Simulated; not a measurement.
## LiTaO3 (R3c): H_O, q = +1

Aim: the structure, spin and electronic states of H_O in LiTaO3 (R3c) with charge +1. The model is a cell of 80 host atoms with 1 O taken out and 1 H put in.

Method: plane-wave PAW DFT, PBE; relaxation and single points of a defect supercell at fixed charge in a uniform background.

### Step 1. Set-up

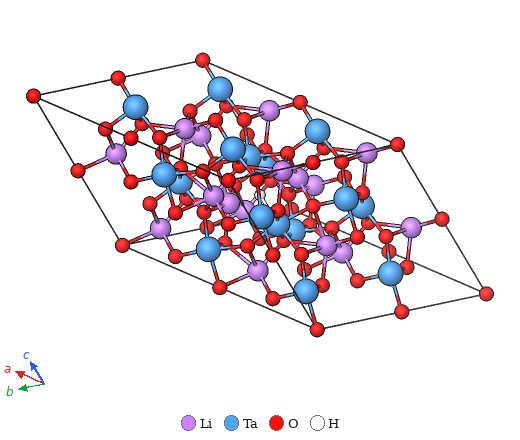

The starting structure, seen from a free direction (lithium purple, tantalum blue, oxygen red, hydrogen white). Bonds to atoms that aren't drawn are left out. Some periodic images of atoms are drawn too.

The cell holds 80 atoms: 16 Li, 16 Ta, 47 O and 1 H. Its edges and angles: a = 11.049 Å, b = 11.049 Å, c = 11.049 Å, α = 56.1°, β = 56.1°, γ = 56.1°. It derives from LiTaO3 (space group R3c). Nearest the centre at fractional (0.681, 0.363, 0.559): H56 at 0.00 Å, Ta3 at 1.92 Å, Li42 at 2.07 Å, Ta54 at 2.09 Å, Li51 at 2.31 Å, O57 at 2.75 Å, O58 at 2.75 Å, O15 at 2.82 Å. The cell carries charge +1.

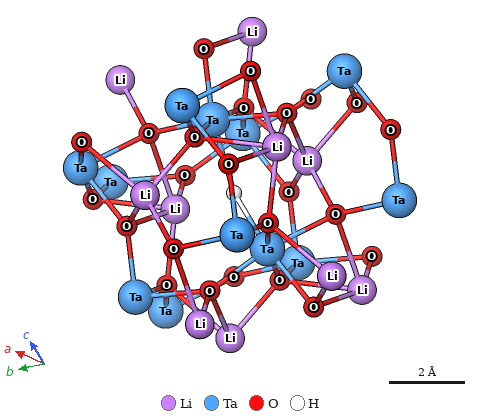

The atoms within 5 Å of the centre.

Known beforehand: the electronic dielectric constant, (5.06, 5.06, 5.17), and the static one, (42.66, 42.66, 37.55), from a response run on this crystal (DFPT, PBEsol) at that run's own cell.

The cell's shortest repeat is 10.4 Å.

### Step 2. Relaxation, PBE

Each atom starts 0.05 Å or so off its site in a random direction. Forces are taken at the zone centre alone. The cell holds 1 electron fewer than the neutral one, with a uniform background that keeps it neutral on the whole.

File qp1.relax_smeared/input.yaml:

```yaml
crystal:
  lattice:
    - [5.19138264, 2.99724613, 9.2809522]
    - [-5.19138264, 2.99724613, 9.2809522]
    - [0.0, -5.99449237, 9.28095217]
  atoms:
    - { symbol: Li, position: [0.14095891, 0.14095891, 0.14095891] }
    - { symbol: Li, position: [0.39095891, 0.39095891, 0.39095891] }
    - { symbol: Ta, position: [0.49990625, 0.49990625, 0.49990625] }
    - { symbol: Ta, position: [0.24990625, 0.24990625, 0.24990625] }
    - { symbol: O, position: [0.43096414, 0.30917823, 0.11309197] }
    - { symbol: O, position: [0.18096414, 0.36309197, 0.05917823] }
    - { symbol: O, position: [0.36309197, 0.05917823, 0.18096414] }
    - { symbol: O, position: [0.05917823, 0.18096414, 0.36309197] }
    - { symbol: O, position: [0.11309197, 0.43096414, 0.30917823] }
    - { symbol: O, position: [0.30917823, 0.11309197, 0.43096414] }
    - { symbol: Li, position: [0.14095891, 0.14095891, 0.64095891] }
    - { symbol: Li, position: [0.39095891, 0.39095891, 0.89095891] }
    - { symbol: Ta, position: [0.49990625, 0.49990625, 0.99990625] }
    - { symbol: Ta, position: [0.24990625, 0.24990625, 0.74990625] }
    - { symbol: O, position: [0.43096414, 0.30917823, 0.61309197] }
    - { symbol: O, position: [0.18096414, 0.36309197, 0.55917823] }
    - { symbol: O, position: [0.36309197, 0.05917823, 0.68096414] }
    - { symbol: O, position: [0.05917823, 0.18096414, 0.86309197] }
    - { symbol: O, position: [0.11309197, 0.43096414, 0.80917823] }
    - { symbol: O, position: [0.30917823, 0.11309197, 0.93096414] }
    - { symbol: Li, position: [0.14095891, 0.64095891, 0.14095891] }
    - { symbol: Li, position: [0.39095891, 0.89095891, 0.39095891] }
    - { symbol: Ta, position: [0.49990625, 0.99990625, 0.49990625] }
    - { symbol: Ta, position: [0.24990625, 0.74990625, 0.24990625] }
    - { symbol: O, position: [0.43096414, 0.80917823, 0.11309197] }
    - { symbol: O, position: [0.18096414, 0.86309197, 0.05917823] }
    - { symbol: O, position: [0.36309197, 0.55917823, 0.18096414] }
    - { symbol: O, position: [0.05917823, 0.68096414, 0.36309197] }
    - { symbol: O, position: [0.11309197, 0.93096414, 0.30917823] }
    - { symbol: O, position: [0.30917823, 0.61309197, 0.43096414] }
    - { symbol: Li, position: [0.14095891, 0.64095891, 0.64095891] }
    - { symbol: Li, position: [0.39095891, 0.89095891, 0.89095891] }
    - { symbol: Ta, position: [0.49990625, 0.99990625, 0.99990625] }
    - { symbol: Ta, position: [0.24990625, 0.74990625, 0.74990625] }
    - { symbol: O, position: [0.43096414, 0.80917823, 0.61309197] }
    - { symbol: O, position: [0.18096414, 0.86309197, 0.55917823] }
    - { symbol: O, position: [0.36309197, 0.55917823, 0.68096414] }
    - { symbol: O, position: [0.05917823, 0.68096414, 0.86309197] }
    - { symbol: O, position: [0.11309197, 0.93096414, 0.80917823] }
    - { symbol: O, position: [0.30917823, 0.61309197, 0.93096414] }
    - { symbol: Li, position: [0.64095891, 0.14095891, 0.14095891] }
    - { symbol: Li, position: [0.89095891, 0.39095891, 0.39095891] }
    - { symbol: Ta, position: [0.99990625, 0.49990625, 0.49990625] }
    - { symbol: Ta, position: [0.74990625, 0.24990625, 0.24990625] }
    - { symbol: O, position: [0.93096414, 0.30917823, 0.11309197] }
    - { symbol: O, position: [0.68096414, 0.36309197, 0.05917823] }
    - { symbol: O, position: [0.86309197, 0.05917823, 0.18096414] }
    - { symbol: O, position: [0.55917823, 0.18096414, 0.36309197] }
    - { symbol: O, position: [0.61309197, 0.43096414, 0.30917823] }
    - { symbol: O, position: [0.80917823, 0.11309197, 0.43096414] }
    - { symbol: Li, position: [0.64095891, 0.14095891, 0.64095891] }
    - { symbol: Li, position: [0.89095891, 0.39095891, 0.89095891] }
    - { symbol: Ta, position: [0.99990625, 0.49990625, 0.99990625] }
    - { symbol: Ta, position: [0.74990625, 0.24990625, 0.74990625] }
    - { symbol: O, position: [0.93096414, 0.30917823, 0.61309197] }
    - { symbol: H, position: [0.68096414, 0.36309197, 0.55917823] }
    - { symbol: O, position: [0.86309197, 0.05917823, 0.68096414] }
    - { symbol: O, position: [0.55917823, 0.18096414, 0.86309197] }
    - { symbol: O, position: [0.61309197, 0.43096414, 0.80917823] }
    - { symbol: O, position: [0.80917823, 0.11309197, 0.93096414] }
    - { symbol: Li, position: [0.64095891, 0.64095891, 0.14095891] }
    - { symbol: Li, position: [0.89095891, 0.89095891, 0.39095891] }
    - { symbol: Ta, position: [0.99990625, 0.99990625, 0.49990625] }
    - { symbol: Ta, position: [0.74990625, 0.74990625, 0.24990625] }
    - { symbol: O, position: [0.93096414, 0.80917823, 0.11309197] }
    - { symbol: O, position: [0.68096414, 0.86309197, 0.05917823] }
    - { symbol: O, position: [0.86309197, 0.55917823, 0.18096414] }
    - { symbol: O, position: [0.55917823, 0.68096414, 0.36309197] }
    - { symbol: O, position: [0.61309197, 0.93096414, 0.30917823] }
    - { symbol: O, position: [0.80917823, 0.61309197, 0.43096414] }
    - { symbol: Li, position: [0.64095891, 0.64095891, 0.64095891] }
    - { symbol: Li, position: [0.89095891, 0.89095891, 0.89095891] }
    - { symbol: Ta, position: [0.99990625, 0.99990625, 0.99990625] }
    - { symbol: Ta, position: [0.74990625, 0.74990625, 0.74990625] }
    - { symbol: O, position: [0.93096414, 0.80917823, 0.61309197] }
    - { symbol: O, position: [0.68096414, 0.86309197, 0.55917823] }
    - { symbol: O, position: [0.86309197, 0.55917823, 0.68096414] }
    - { symbol: O, position: [0.55917823, 0.68096414, 0.86309197] }
    - { symbol: O, position: [0.61309197, 0.93096414, 0.80917823] }
    - { symbol: O, position: [0.80917823, 0.61309197, 0.93096414] }
  host:
    repeats: [2, 2, 2]
    atoms:
      - { symbol: Li, position: [0.28191783, 0.28191783, 0.28191783] }
      - { symbol: Li, position: [0.78191783, 0.78191783, 0.78191783] }
      # ... 8 more atoms of the perfect host
total_charge: 1
basis:
  ecutwfc: 420
  xc_grid: 2
hamiltonian:
  xc: pbe
kpoints:
  mp_grid: { grid: [1, 1, 1] }
scf:
  occupations: { method: fermi_dirac, width: 0.01 }
  max_iter: 100
output:
  forces: true
  charged_corrections:
    epsilon: [5.06, 5.06, 5.17]
    static_epsilon: [42.66, 42.66, 37.55]
    defect_position: [0.683364, 0.362231, 0.557159]
relax:
  f_tol: 0.01
  max_steps: 80
  random_displacement: { amplitude: 0.05, seed: 2198 }
checkpoint:
  write: "../qp1.relax_smeared.run"
  compress: false
  write_wavefunctions: true
  write_every: 100000
```

Run with:

```sh
dft run input.yaml --threads 4 --pin off --max-ram 7536MiB --backend cpu --events-out ev --progress --plain --runs-dir out
```

Numbers of over 12 decimals in the logs are rounded to 6 here.

Log:

```text
[... repeated set-up lines and file paths are left out, and long positions are rounded to six places ...]
Engine: dft, x86_64-unknown-linux-gnu
Pseudopotentials: kind: paw
Pseudopotential: Li, paw, valence charge 3, recommended cutoff 420 eV (normal), Li.paw
Pseudopotential: Ta, paw, valence charge 13, recommended cutoff 420 eV (normal), Ta.paw
Pseudopotential: O, paw, valence charge 6, recommended cutoff 420 eV (normal), O.paw
Pseudopotential: H, paw, valence charge 1, recommended cutoff 420 eV (normal), H.paw
Functional definition: PBE
  parameter kappa = 0.804
  parameter beta = 0.066725
  exchange = pbe_x(kappa = kappa, mu = beta*pi^2/3)
  correlation = pbe_c(beta = beta)
Crystal: 80 atoms, lattice volume = 866.461 Å³
Basis set: ecut = 420 eV, 16993 PW (Γ), exchange–correlation on 150×150×150 points (8 copies of the dense FFT grid, shifted against one another)
Bands: 349, of which v1, the nominal top of the filled ones, is band 269 counted from 1 (268 counted from 0)
Symmetry: 1 space group operations
k-points: 1
Non-local potential: Li, projectors of the file, l = 0: 3, l = 1: 2, l = 2: 1
Non-local potential: Ta, projectors of the file, l = 0: 3, l = 1: 2, l = 2: 2, l = 3: 1
Non-local potential: O, projectors of the file, l = 0: 2, l = 1: 2, l = 2: 1
Non-local potential: H, projectors of the file, l = 0: 2, l = 1: 1
PAW form: soft (Blöchl's): semilocal exchange-correlation on the pseudo side does not see the compensation charge
PAW one-centre angular grid: Li, 110 points (default); XC on 64 Gauss nodes
PAW one-centre angular grid: Ta, 590 points (default); XC on 64 Gauss nodes
PAW one-centre angular grid: O, 110 points (default); XC on 64 Gauss nodes
PAW one-centre angular grid: H, 110 points (default); XC on 64 Gauss nodes
Initial density: superposition of atomic densities (neutral atoms scaled as one to the charged cell's electrons: chi_scale 0, normalization atom), corrected by the library's trained network
Initial wavefunctions: pseudopotential atomic-orbital guess
Functional: x = pbe(κ = 0.804, μ = 0.219515), c = pbe(β = 0.066725)
SCF iter   1: F=—  HF=-188980.234881 eV  |F-HF|=—  |Δ(HF+E_count)|=         —  Δρ=5.07e-3  dr2=3.14e-1  ethr=1.77e-3  ⟨swp⟩=6.0  Hψ=1299  notcnv=0  defer=63
preconditioner: auto → Resta (q_TF=auto, 2.520 Å⁻¹)  ε∞=5.0  [insulator: Δε(μ)=3.258 eV  Ē_g=12.229 eV  σ=0.010 eV  W_gap=1.00  n_scr=234 (ndim 8)  ℏωp=24.5 eV  f_vac=0.021  D(μ)=0.00/eV (n_scr^D=0)  ε∞_Penn≈5.0]
SCF iter   2: F=—  HF=-188980.173035 eV  |F-HF|=—  |Δ(HF+E_count)|=   6.18e-2  Δρ=1.95e-3  dr2=5.35e-2  ethr=5.83e-5  ⟨swp⟩=3.0  Hψ=518  notcnv=0  defer=72
SCF iter   3: F=—  HF=-188980.166112 eV  |F-HF|=—  |Δ(HF+E_count)|=   6.92e-3  Δρ=1.02e-3  dr2=1.56e-2  ethr=9.95e-6  ⟨swp⟩=2.0  Hψ=427  notcnv=0  defer=72
SCF iter   4: F=—  HF=-188980.163874 eV  |F-HF|=—  |Δ(HF+E_count)|=   2.24e-3  Δρ=3.43e-4  dr2=1.47e-3  ethr=2.90e-6  ⟨swp⟩=2.0  Hψ=521  notcnv=0  defer=72
SCF iter   5: F=—  HF=-188980.164348 eV  |F-HF|=—  |Δ(HF+E_count)|=   4.75e-4  Δρ=2.72e-4  dr2=6.13e-4  ethr=2.72e-7  ⟨swp⟩=2.0  Hψ=587  notcnv=0  defer=72
SCF iter   6: F=—  HF=-188980.164267 eV  |F-HF|=—  |Δ(HF+E_count)|=   8.18e-5  Δρ=7.12e-5  dr2=4.40e-5  ethr=1.14e-7  ⟨swp⟩=2.0  Hψ=464  notcnv=0  defer=72
SCF iter   7: F=—  HF=-188980.164285 eV  |F-HF|=—  |Δ(HF+E_count)|=   1.84e-5  Δρ=2.23e-5  dr2=4.73e-6  ethr=8.18e-9  ⟨swp⟩=2.0  Hψ=530  notcnv=0  defer=72
SCF iter   8: F=—  HF=-188980.164288 eV  |F-HF|=—  |Δ(HF+E_count)|=   2.80e-6  Δρ=1.83e-5  dr2=2.62e-6  ethr=4.65e-10  ⟨swp⟩=4.0  Hψ=932  notcnv=0
SCF iter   9: F=-188980.164288 eV  HF=-188980.164288 eV  |F-HF|=9.13e-8  |Δ(HF+E_count)|=   1.82e-7  Δρ=3.56e-6  dr2=1.02e-7  ethr=4.65e-10  ⟨swp⟩=4.0  Hψ=812  notcnv=0
SCF 1 converged in 9 iterations: F = -188980.164288 eV  dr2 = 1.02e-7
  greatest PAW one-centre occupation: 1.000 electrons in one spin orbital (limit 2), on the Li atom at site 31 (counted from 0), in its partial waves of l = 0
relax step   1: F+E_penalty+E_count = -188980.16428764 eV  Δ(F+E_penalty+E_count) = +0.000e0 eV  max|allowed force component| = 3.514e0 eV/Å  Δτ_max = 0.0000 Å  (9 SCF iters, dr2 threshold 2.50e-6 eV, accepted)
[... the SCF cycles and remarks between the steps are left out from here to the last step ...]
relax step   2: F+E_penalty+E_count = -188981.90893569 eV  Δ(F+E_penalty+E_count) = -1.745e0 eV  max|allowed force component| = 6.772e-1 eV/Å  Δτ_max = 0.1862 Å  (7 SCF iters, dr2 threshold 1.00e-4 eV, accepted)
relax step   3: F+E_penalty+E_count = -188982.14654907 eV  Δ(F+E_penalty+E_count) = -2.376e-1 eV  max|allowed force component| = 4.859e-1 eV/Å  Δτ_max = 0.1936 Å  (7 SCF iters, dr2 threshold 2.87e-5 eV, accepted)
relax step   4: F+E_penalty+E_count = -188982.26677083 eV  Δ(F+E_penalty+E_count) = -1.202e-1 eV  max|allowed force component| = 4.249e-1 eV/Å  Δτ_max = 0.1240 Å  (6 SCF iters, dr2 threshold 1.48e-5 eV, accepted)
relax step   5: F+E_penalty+E_count = -188982.31060014 eV  Δ(F+E_penalty+E_count) = -4.383e-2 eV  max|allowed force component| = 4.737e-1 eV/Å  Δτ_max = 0.1519 Å  (6 SCF iters, dr2 threshold 9.30e-5 eV, accepted)
relax step   6: F+E_penalty+E_count = -188982.23704841 eV  Δ(F+E_penalty+E_count) = +7.355e-2 eV  max|allowed force component| = 3.419e-1 eV/Å  Δτ_max = 0.1914 Å  (7 SCF iters, dr2 threshold 1.00e-4 eV, rejected (line search))
relax step   7: F+E_penalty+E_count = -188982.37674277 eV  Δ(F+E_penalty+E_count) = -6.614e-2 eV  max|allowed force component| = 1.124e-1 eV/Å  Δτ_max = 0.0957 Å  (10 SCF iters, accepted)
relax step   8: F+E_penalty+E_count = -188982.38076559 eV  Δ(F+E_penalty+E_count) = -4.023e-3 eV  max|allowed force component| = 6.841e-2 eV/Å  Δτ_max = 0.0176 Å  (7 SCF iters, dr2 threshold 7.90e-7 eV, accepted)
relax step   9: F+E_penalty+E_count = -188982.38250423 eV  Δ(F+E_penalty+E_count) = -1.739e-3 eV  max|allowed force component| = 3.580e-2 eV/Å  Δτ_max = 0.0092 Å  (6 SCF iters, dr2 threshold 2.93e-7 eV, accepted)
relax step  10: F+E_penalty+E_count = -188982.38286917 eV  Δ(F+E_penalty+E_count) = -3.649e-4 eV  max|allowed force component| = 1.951e-2 eV/Å  Δτ_max = 0.0053 Å  (5 SCF iters, dr2 threshold 3.51e-7 eV, accepted)
relax step  11: F+E_penalty+E_count = -188982.38301433 eV  Δ(F+E_penalty+E_count) = -1.452e-4 eV  max|allowed force component| = 1.051e-2 eV/Å  Δτ_max = 0.0078 Å  (6 SCF iters, dr2 threshold 1.04e-7 eV, accepted)
SCF iter   1: F=—  HF=-188982.382648 eV  |F-HF|=—  |Δ(HF+E_count)|=         —  Δρ=9.78e-5  dr2=7.57e-5  ethr=1.42e-7  ⟨swp⟩=4.0  Hψ=757  notcnv=0  defer=75
SCF iter   2: F=—  HF=-188982.383082 eV  |F-HF|=—  |Δ(HF+E_count)|=   4.34e-4  Δρ=5.39e-5  dr2=2.37e-5  ethr=1.41e-8  ⟨swp⟩=2.0  Hψ=403  notcnv=0  defer=75
SCF iter   3: F=—  HF=-188982.383077 eV  |F-HF|=—  |Δ(HF+E_count)|=   4.74e-6  Δρ=3.05e-5  dr2=7.43e-6  ethr=4.40e-9  ⟨swp⟩=2.0  Hψ=503  notcnv=0  defer=75
SCF iter   4: F=—  HF=-188982.383075 eV  |F-HF|=—  |Δ(HF+E_count)|=   1.60e-6  Δρ=4.69e-6  dr2=2.24e-7  ethr=1.38e-9  ⟨swp⟩=2.0  Hψ=437  notcnv=0  defer=75
SCF iter   5: F=-188982.383075 eV  HF=-188982.383075 eV  |F-HF|=8.73e-11  |Δ(HF+E_count)|=   2.67e-8  Δρ=1.80e-6  dr2=2.99e-8  ethr=1.86e-11  ⟨swp⟩=4.0  Hψ=905  notcnv=0
SCF 12 converged in 5 iterations: F = -188982.383075 eV  dr2 = 2.99e-8
relax step  12: F+E_penalty+E_count = -188982.38307526 eV  Δ(F+E_penalty+E_count) = -6.093e-5 eV  max|allowed force component| = 4.609e-3 eV/Å  Δτ_max = 0.0048 Å  (5 SCF iters, accepted)
NSCF: frozen V_eff on 1 k-points
the band table was solved once a step of the walk had ended and its energy, with any forces and stress, was formed, with the checks that follow a solve (1358 applications of the Hamiltonian). They found nothing against the state; [...]
SCF converged after 5 iterations
Free energy (F): -188982.383075 eV
Harris-Foulkes:  -188982.383075 eV  (|F-HF|=8.73e-11)
Internal energy: -188982.383075 eV  (E = F + TS)
E sigma→0 (E₀):  -188982.383075 eV
Fermi energy:    9.165544 eV
--- Per-component energies (eV) ---
  E_band       = -4931.243440
  E_kinetic    = 14397.278511
  E_local      = -32476.867532  (includes V_loc(G=0)·N_el)
  E_nonlocal   = 1949.993275
  E_hartree    = 11398.465230
  E_xc         = -7131.277539
  E_vxc        = -7904.229296  (∫ρ·V_xc dr)
  E_paw        = -142116.556070  (= ΣΔE_a)
  E_vpaw       = -3694.469302  (= ΣTr[D̂ρ^β])
  E_aug_tail   = 0.117415  (compensation charges beyond the density's cutoff)
  E_ewald      = -35003.536365
  E_smearing   = -0.000000  (= −TS)
  E_closure    = -0.000000  (closes the sum)
  E_deformation_potential = 17.533422  (in the stress; not in F)
  Σ components = -188982.383075   (vs F -188982.383075, Δ=0.00e0)
--- Forces (eV/Å), atoms counted from 1 ---
  atom   1  Li    -0.00039059     0.00000966     0.00074624
  atom   2  Li    -0.00059094    -0.00061096    -0.00157896
  atom   3  Ta    -0.00023823     0.00036195     0.00073120
  [... 11 atoms left out ...]
  atom  15  O      0.00049423    -0.00049216     0.00101652
  [... 26 atoms left out ...]
  atom  42  Li    -0.00016906    -0.00156254    -0.00097851
  [... 8 atoms left out ...]
  atom  51  Li     0.00155170    -0.00040982    -0.00013268
  [... 2 atoms left out ...]
  atom  54  Ta    -0.00213096     0.00437743     0.00260219
  atom  55  O      0.00099098    -0.00039622    -0.00088236
  atom  56  H     -0.00091080     0.00088281    -0.00248883
  atom  57  O     -0.00080277    -0.00113396    -0.00011148
  atom  58  O     -0.00070211     0.00112157    -0.00070836
  atom  59  O      0.00052502     0.00044113    -0.00058716
  [... 21 atoms left out ...]
  max |Σ_I F_I| component: 5.66e-5 eV/Å
--- Charged-cell corrections in eV (Makov–Payne, q = +1.000 e, ε = [42.660, 42.660, 37.550]) ---
  F (periodic)     = -188982.383075  (uncorrected; the corrections below are reported, never added to it)
  E_corr1          = +0.053143  (monopole, q²α_M/2ε̄L, of the cell on which ε is isotropic)
  F Makov-Payne    = -188982.329932  (F + E_corr1; no measured alignment; for a localised charge, not one spread in a band: unchecked)
  no potential alignment in this run, which stands beside a crystal: run the host's input off dft write-host-input, and read the two finished runs by dft place-levels (neither reads a slab, a wire or a sheet, whose cell leaves a vacuum)
--- Band table (eV) ---
  k-point 0: bands = ["-59.8448", "-59.7592", "-59.7486", "-59.7238", [... 341 left out ...] "17.3611", "17.3849", "17.4066", "17.4665"]
--- Relaxed structure (12 steps of the walk, 11 accepted, 0 SCFs on fresh bases) ---
  F+E_penalty+E_count = -188982.38307526 eV   max|allowed force component| = 4.609e-3 eV/Å
  atoms:
    - { symbol: Li, position: [0.142504, 0.142536, 0.140563] }
    - { symbol: Li, position: [0.387497, 0.383471, 0.386662] }
    - { symbol: Ta, position: [0.480077, 0.511232, 0.497479] }
    [... 11 atoms left out ...]
    - { symbol: O, position: [0.434392, 0.307106, 0.612919] }
    [... 26 atoms left out ...]
    - { symbol: Li, position: [0.906468, 0.395191, 0.382598] }
    [... 8 atoms left out ...]
    - { symbol: Li, position: [0.639708, 0.132794, 0.643201] }
    [... 2 atoms left out ...]
    - { symbol: Ta, position: [0.749656, 0.245842, 0.757951] }
    - { symbol: O, position: [0.924538, 0.311710, 0.608599] }
    - { symbol: H, position: [0.670395, 0.367966, 0.563317] }
    - { symbol: O, position: [0.856599, 0.067536, 0.675952] }
    - { symbol: O, position: [0.560274, 0.181523, 0.857865] }
    - { symbol: O, position: [0.610381, 0.431285, 0.807172] }
    [... 21 atoms left out ...]
```

The job ended after 71 s (4 threads of Intel Xeon Platinum 8559C (Emerald Rapids), shared host; peak memory 1.4 GiB; 4.1 min of CPU time).

(Continued in part 2 of 2.)

[Logs are printed without paths, hosts, clocks, repeated set-up lines and the standing remarks that a program may print on its own settings, such as how far it seeks lower states.]

[Hosts, paths, dates, database ids (printed as entryN), source tags and the programs' standing remarks are cut or masked in the printed files.]

[A defect's name tells the site on which it was built; relaxed atoms can leave that site.]

[For some hosts the program warned that the k-mesh of the response run may be too coarse for force constants and the static dielectric constant; such warnings are not shown here.]
